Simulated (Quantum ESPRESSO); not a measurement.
The system is Pt (Fm-3m), space group Fm-3m.

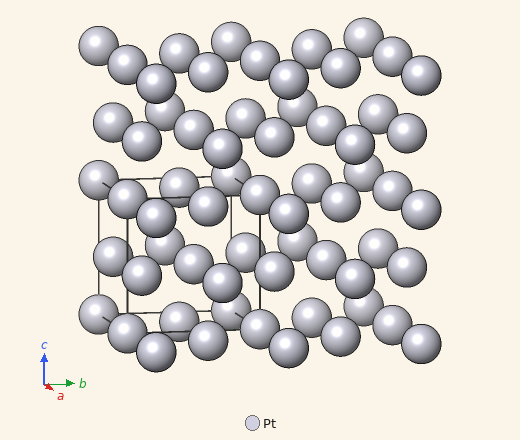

The structure (platinum light grey). 2×2×2 conventional cells are drawn. Some periodic images of atoms are drawn too.

```
Pt
1.0
     0.00000    1.98338    1.98338
     1.98338    0.00000    1.98338
     1.98338    1.98338    0.00000
Pt
1
Cartesian
  0.0000 0.0000 0.0000
```

Method: DFT PBE, scalar-relativistic, plane waves, PseudoDojo 0.4.1 norm-conserving pseudopotentials (Quantum ESPRESSO 7.5). Settings: cutoff 1142.9 eV, cold occupations, smearing width 0.2721 eV, n Wannier 9, projections Pt: s;p;d, frozen window top 2.5 eV over the Fermi level, coarse k mesh 8×8×8, 4×4×4 q-mesh, 12×12×12 k-mesh, fine q mesh 10×10×10, fine mesh 20×20×20, delta width 0.15 eV, window 0.61 eV. Spin–orbit coupling is left out, though Pt is heavy. The q mesh of ph.x (4×4×4), the k mesh and smearing of the ground state (12×12×12) and EPW's coarse k mesh (8×8×8) were not varied. Only scattering by harmonic phonons counts; impurities, grain boundaries and thermal expansion are left out, and μ* is typed.

Q: What does the calculation give for the a2F against phonon energy?

λ = 2∫α²F(ω)/ω dω weights soft modes most: the lower half of the spectrum holds 44 % of the area but 62 % of λ. Twice the integral of α²F/ω over this curve gives λ = 0.60, half of it from below 10.2 meV. Distinct peaks of the a2F stand at 7.8, 11.2, 15.7 and 20.1 meV; the one at 11.2 meV is strongest.

The a2F has structure finer than the step of the table below, so its rows give means over 1 meV, whole bins alone (the curve runs from 0.051 to 25.2 meV). Peaks (meV: height): 7.8: 0.235, 11.2: 0.413, 15.7: 0.189, 20.1: 0.151.

Table of a2F by phonon energy; means over each step:

```csv
phonon energy (meV),a2F
1,0.00222
2,0.0243
3,0.0273
4,0.0631
5,0.0926
6,0.0942
7,0.126
8,0.189
9,0.163
10,0.274
11,0.380
12,0.341
13,0.274
14,0.155
15,0.161
16,0.137
17,0.0545
18,0.0481
19,0.0811
20,0.139
21,0.0986
22,0.0394
23,0.00636
24,1.3e-4
```

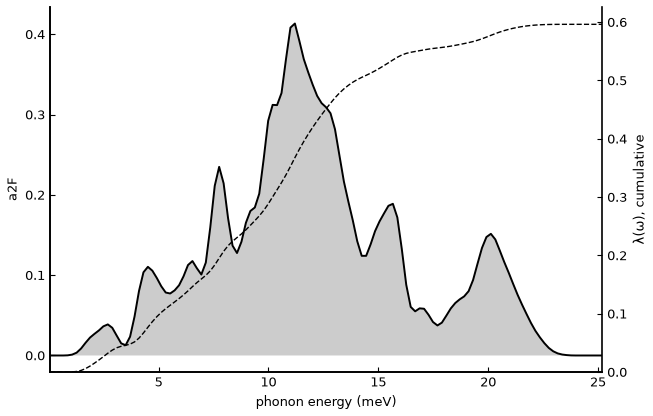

A2F against phonon energy. The dashed line is the running λ.

Measured cost of this study's runs, whether or not they are used above (PBE, Pt, 1 atom, cutoff 1142.9 eV), all on 8 MPI ranks of Arm Neoverse N1, shared host:

| program | run | k-mesh | q-mesh | fine q-mesh | dense mesh | runs | wall time |
| --- | --- | --- | --- | --- | --- | --- | --- |
| Quantum ESPRESSO's pw.x | cell relaxation | 12×12×12 | – | – | – | 1 | 21 s |
| Quantum ESPRESSO's pw.x | SCF | 12×12×12 | – | – | – | 1 | 6.2 s |
| Quantum ESPRESSO's ph.x | phonons by linear response | 12×12×12 | 4×4×4 | – | – | 1 | 19 min |
| Quantum ESPRESSO's pw.x | bands at fixed density | – | – | – | – | 1 | 5.5 s |
| Quantum ESPRESSO's pw.x | states at fixed density | 8×8×8 | – | – | – | 1 | 52 s |
| Quantum ESPRESSO's epw.x | Wannier functions and couplings on the coarse meshes | 8×8×8 | 4×4×4 | – | – | 1 | 8.9 min |
| Quantum ESPRESSO's epw.x | Eliashberg function and coupling | 8×8×8 | 4×4×4 | 10×10×10 | 20×20×20 | 1 | 3.5 min |
| Quantum ESPRESSO's epw.x | resistivity from the Boltzmann equation | 8×8×8 | 4×4×4 | 12×12×12 | 24×24×24 | 1 | 4.4 min |
| Quantum ESPRESSO's epw.x | resistivity from the Boltzmann equation (altered settings) | 8×8×8 | 4×4×4 | 16×16×16 | 16×16×16 | 1 | 5.9 min |
| Quantum ESPRESSO's epw.x | resistivity from the Boltzmann equation | 8×8×8 | 4×4×4 | 16×16×16 | 32×32×32 | 1 | 13 min |
| Quantum ESPRESSO's epw.x | Eliashberg function and coupling | 8×8×8 | 4×4×4 | 16×16×16 | 32×32×32 | 2 | 14 to 18 min each |
| Quantum ESPRESSO's epw.x | resistivity from the Boltzmann equation | 8×8×8 | 4×4×4 | 20×20×20 | 40×40×40 | 1 | 49 min |

Each time is that of one step. Some steps read the files of earlier runs, which need not all be listed here.

[The logs of pw.x and epw.x are selected lines.]

[Logs are printed without paths, hosts, clocks, repeated set-up lines and the standing remarks that a program may print on its own settings, such as how far it seeks lower states.]

[Hosts, paths, dates, database ids (printed as entryN), source tags and the programs' standing remarks are cut or masked in the printed files.]
